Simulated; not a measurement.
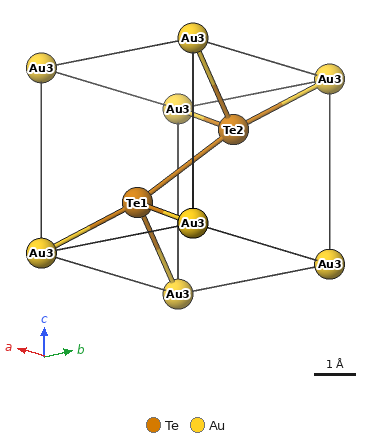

Fig. 1: The structure as given in the input (ball-and-stick view of the cell of the calculation, seen at an oblique angle; atoms are numbered from 1 in the order of the input). Near neighbours in the crystal (not all of them lie inside the picture): Te has 3 Au at 2.77 Å and 3 Te at 3.13 Å; Au has 6 Te at 2.77 Å.

## AuTe$_{2}$: single-point calculation

- system: AuTe$_{2}$ (3 atoms in the cell)
- method: DFT PBE, scalar-relativistic, plane waves, PAW; levels and slopes on a dense k mesh at the converged density, no spin polarisation

The structure derives from an entry of the Crystallography Open Database. Figures and captions count atoms from 1; the log counts them from 0 in places.

### Input
```yaml
crystal:
  lattice:
    - [4.078, 0.0, 0.0]
    - [-2.039, 3.5316516, 0.0]
    - [0.0, 0.0, 5.0]
  atoms:
    - { symbol: Te, position: [0.66666667, 0.33333333, 0.2932] }
    - { symbol: Te, position: [0.33333333, 0.66666667, 0.7068] }
    - { symbol: Au, position: [0.0, 0.0, 0.0] }
basis:
  ecutwfc: 420
kpoints:
  mp_grid: { grid: [12, 12, 8] }
hamiltonian:
  xc: pbe
scf:
  occupations: { method: gaussian, width: 0.05 }
output:
  forces: true
  eigenvalues: true
  eigenstates:
    nscf_kmesh: { grid: [24, 24, 18] }
    top_band: c6
    de_dk: true
    localisation: true
  stress: true
checkpoint:
  write: ck
  compress: false
  write_wavefunctions: false
  write_every: 100000
```

Launch command:
```bash
dft run input.yaml --threads 1 --pin off --max-ram 3072MiB --backend cpu --events-out ev --progress --plain --runs-dir out
```

### Log
```
Engine: dft, aarch64-unknown-linux-gnu
Pseudopotentials: kind: paw
Pseudopotential: Te, paw, valence charge 16, recommended cutoff 420 eV (normal), Te.paw
Pseudopotential: Au, paw, valence charge 19, recommended cutoff 420 eV (normal), Au.paw
Functional definition: PBE
  parameter kappa = 0.804
  parameter beta = 0.06672455060314922
  exchange = pbe_x(kappa = kappa, mu = beta*pi^2/3)
  correlation = pbe_c(beta = beta)
Crystal: 3 atoms, lattice volume = 72.010 Å³
Basis set: ecut = 420 eV, 1385 PW (Γ), exchange–correlation on 60×60×72 points (8 copies of the dense FFT grid, shifted against one another)
Bands: 31, of which v1, the nominal top of the filled ones, is band 26 counted from 1 (25 counted from 0)
Symmetry: 12 space group operations
Space group: P-3m1 (ITA 164), of the structure as read, at distance tolerance 4.2e-5 Å
k-points: 131 of 1152
Non-local potential: Te, projectors of the file, l = 0: 2, l = 1: 2, l = 2: 2, l = 3: 2
Non-local potential: Au, projectors of the file, l = 0: 3, l = 1: 2, l = 2: 2, l = 3: 1
PAW form: soft (Blöchl's): semilocal exchange-correlation on the pseudo side does not see the compensation charge
PAW one-centre angular grid: Te, 590 points (default); XC on 64 Gauss nodes
PAW one-centre angular grid: Au, 590 points (default); XC on 64 Gauss nodes
Initial density: superposition of atomic densities (neutral atoms: chi_scale 0, normalization atom), corrected by the library's trained network
Initial wavefunctions: pseudopotential atomic-orbital guess
Functional: x = pbe(κ = 0.804, μ = 0.2195149727645171), c = pbe(β = 0.06672455060314922)
SCF iter   1: F=—  HF=-27109.244544 eV  |F-HF|=—  |Δ(HF+E_count)|=         —  Δρ=1.35e-3  dr2=1.14e-3  ethr=1.77e-3  ⟨swp⟩=6.9  Hψ=17827  notcnv=0
preconditioner: auto → Resta (q_TF=auto, 2.576 Å⁻¹)  ε∞=5.5  [insulator: Δε(μ)=0.055 eV  Ē_g=9.858 eV  σ=0.050 eV  W_gap=0.54  n_scr=22 (ndim 8)  ℏωp=21.0 eV  f_vac=0.006  D(μ)=1.00/eV (n_scr^D=2)  ε∞_Penn≈5.5]
SCF iter   2: F=—  HF=-27109.244675 eV  |F-HF|=—  |Δ(HF+E_count)|=   1.31e-4  Δρ=7.85e-4  dr2=3.32e-4  ethr=2.24e-6  ⟨swp⟩=3.6  Hψ=9483  notcnv=0  defer=5
SCF iter   3: F=—  HF=-27109.244958 eV  |F-HF|=—  |Δ(HF+E_count)|=   2.83e-4  Δρ=1.21e-4  dr2=7.12e-6  ethr=6.50e-7  ⟨swp⟩=2.0  Hψ=5401  notcnv=0  defer=5
SCF iter   4: F=—  HF=-27109.244967 eV  |F-HF|=—  |Δ(HF+E_count)|=   8.33e-6  Δρ=5.11e-5  dr2=2.00e-6  ethr=1.40e-8  ⟨swp⟩=2.0  Hψ=7103  notcnv=0  defer=5
SCF iter   5: F=—  HF=-27109.244971 eV  |F-HF|=—  |Δ(HF+E_count)|=   4.17e-6  Δρ=2.08e-5  dr2=2.49e-7  ethr=3.93e-9  ⟨swp⟩=2.0  Hψ=5250  notcnv=0  defer=5
SCF iter   6: F=—  HF=-27109.244971 eV  |F-HF|=—  |Δ(HF+E_count)|=   4.00e-7  Δρ=5.43e-6  dr2=2.28e-8  ethr=4.88e-10  ⟨swp⟩=2.0  Hψ=5404  notcnv=0  defer=5
SCF iter   7: F=—  HF=-27109.244971 eV  |F-HF|=—  |Δ(HF+E_count)|=   3.69e-8  Δρ=1.72e-6  dr2=3.42e-9  ethr=4.47e-11  ⟨swp⟩=2.0  Hψ=6719  notcnv=0  defer=5
SCF iter   8: F=—  HF=-27109.244971 eV  |F-HF|=—  |Δ(HF+E_count)|=   3.65e-9  Δρ=3.80e-7  dr2=1.48e-10  ethr=6.71e-12  ⟨swp⟩=2.0  Hψ=5400  notcnv=0  defer=5
SCF iter   9: F=-27109.244971 eV  HF=-27109.244971 eV  |F-HF|=7.28e-12  |Δ(HF+E_count)|=  2.55e-11  Δρ=6.99e-8  dr2=3.77e-12  ethr=1.00e-12  ⟨swp⟩=9.5  Hψ=21590  notcnv=0
SCF 1 converged in 9 iterations: F = -27109.244971 eV  dr2 = 3.77e-12
  greatest PAW one-centre occupation: 1.000 electrons in one spin orbital (limit 2), on the Au atom at site 2 (counted from 0), in its partial waves of l = 0
```

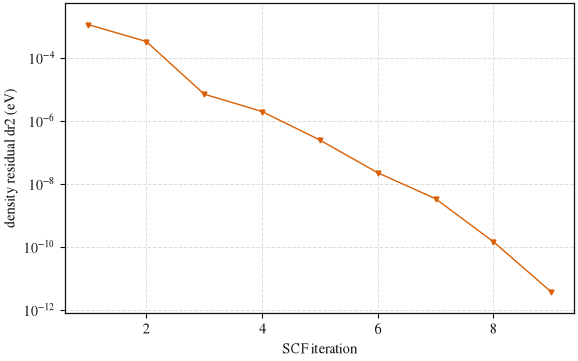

Fig. 2: Convergence of the self-consistent field: density residual dr2 against the SCF iteration. The residual falls at every step.

```
NSCF: frozen V_eff on 994 k-points
SCF converged after 9 iterations
Free energy (F): -27109.244971 eV
Harris-Foulkes:  -27109.244971 eV  (|F-HF|=7.28e-12)
Internal energy: -27109.243715 eV  (E = F + TS)
E sigma→0 (E₀):  -27109.244343 eV
Entropy (-TS):   -0.001256 eV (-0.419 meV/atom)
Fermi energy:    14.194122 eV
--- Per-component energies (eV) ---
  E_band       = -714.215065
  E_kinetic    = 969.653418
  E_local      = -4322.516960  (includes V_loc(G=0)·N_el)
  E_nonlocal   = -548.079703
  E_hartree    = 2396.969428
  E_xc         = -479.206140
  E_vxc        = -487.095667  (∫ρ·V_xc dr)
  E_paw        = -19030.515730  (= ΣΔE_a)
  E_vpaw       = -1120.116055  (= ΣTr[D̂ρ^β])
  E_aug_tail   = 0.001026  (compensation charges beyond the density's cutoff)
  E_ewald      = -6095.549055
  E_smearing   = -0.001256  (= −TS)
  E_closure    = -0.000000  (closes the sum)
  Σ components = -27109.244971   (vs F -27109.244971, Δ=0.00e0)
--- Forces (eV/Å), atoms counted from 1 ---
  atom   1  Te     0.00000000    -0.00000000     0.11671771
  atom   2  Te    -0.00000000     0.00000000    -0.11671771
  atom   3  Au     0.00000000    -0.00000000     0.00000000
  max |Σ_I F_I| component: 7.89e-31 eV/Å
--- Stress (GPa, compression-positive) ---
        9.767554       0.000000       0.000000
       -0.000000       9.767554      -0.000000
        0.000000       0.000000       9.064525
  P = ⅓ Tr σ = 9.5332 GPa (95.332 kbar)
--- Band table (eV; the first three rows and the last of 131) ---
  k-point 0: bands = ["-92.1645", "-43.6160", "-43.6160", "-43.5692", "-23.3115", "-23.3115", "-23.2984", "-23.2799", "-23.2799", "-23.2794", "-23.2645", "-23.2645", "-23.2520", "-23.2520", "0.0372", "4.0276", "7.2377", "8.0287", "8.0287", "9.2843", "9.2843", "10.2552", "13.7343", "13.7343", "13.7376", "13.7376", "15.1859", "17.4648", "17.5568", "20.1138", "20.1138"]
  k-point 1: bands = ["-92.1645", "-43.6160", "-43.6160", "-43.5692", "-23.3111", "-23.3111", "-23.2984", "-23.2806", "-23.2806", "-23.2793", "-23.2640", "-23.2640", "-23.2522", "-23.2522", "0.1206", "3.6828", "7.5981", "8.0453", "8.0453", "9.2781", "9.2781", "10.3273", "13.2199", "13.2199", "14.3190", "14.3190", "14.9400", "17.0141", "18.2552", "19.9655", "19.9655"]
  k-point 2: bands = ["-92.1645", "-43.6160", "-43.6160", "-43.5692", "-23.3101", "-23.3101", "-23.2985", "-23.2823", "-23.2823", "-23.2791", "-23.2629", "-23.2629", "-23.2528", "-23.2528", "0.3659", "2.9640", "8.0859", "8.0859", "8.3014", "9.2646", "9.2646", "10.5920", "12.8011", "12.8011", "14.1725", "14.9303", "14.9303", "17.1530", "18.9227", "19.5858", "19.5858"]
  k-point 130: bands = ["-92.1644", "-43.6171", "-43.6171", "-43.5691", "-23.3080", "-23.2934", "-23.2934", "-23.2805", "-23.2805", "-23.2734", "-23.2690", "-23.2660", "-23.2660", "-23.2553", "2.4920", "2.4920", "7.8650", "7.8650", "8.5998", "9.2826", "9.2826", "9.3094", "9.4944", "10.3271", "10.3271", "16.7805", "16.7805", "19.7079", "20.4573", "20.7950", "20.7950"]
--- Fermi surface from the table of eigenstates, both spin states counted (twice the sheets' area in a run without spin) ---
  How far the three rows differ hints at the mesh's error and does not bound it.
  reading                E - E_F (eV)   area (Å⁻²)  resistivity times mean free path along x, y, z (Ω·m²), under one mean free path over the surface
  by tetrahedra               -0.0050       29.432  1.1163e-15  1.1163e-15  9.1199e-16
  by the states' slopes       -0.0034       34.213  9.4201e-16  9.4201e-16  8.1022e-16
  on every second point        0.0079       29.154  1.1251e-15  1.1251e-15  9.2316e-16
```

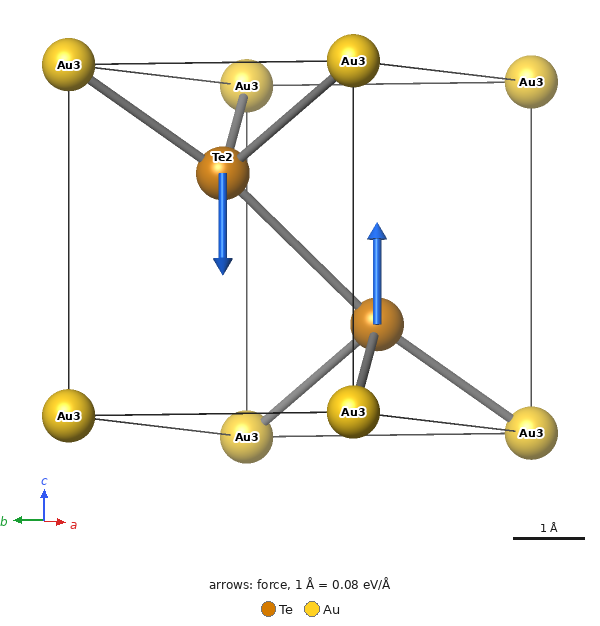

Fig. 3: Forces on the atoms as blue arrows (ball-and-stick view of the cell of the calculation, seen at an oblique angle; atoms are numbered from 1 in the order of the input). The largest act on Te1, Te2 (0.12 eV/Å). The geometry is not a stationary point of this energy.

### Results in brief

| quantity | value |
| --- | --- |
| outcome | converged |
| space group (tolerance 0.01 Å) | P-3m1 (164) |
| electrons treated | 51 |
| free energy | −27109.2450 eV |
| Fermi energy | 14.194 eV |
| pressure | 9.53 GPa |
| largest force (length of the vector) | 0.117 eV/Å |
| hardware | 1 thread of Arm Neoverse V2, 24 GiB of memory available, shared host |
| wall time | 85 s |
| peak memory | 1.2 GiB |

Spin–orbit coupling is left out, which matters for Au. The cell is under a pressure of 9.5 GPa at this level, so it is not at its equilibrium volume.
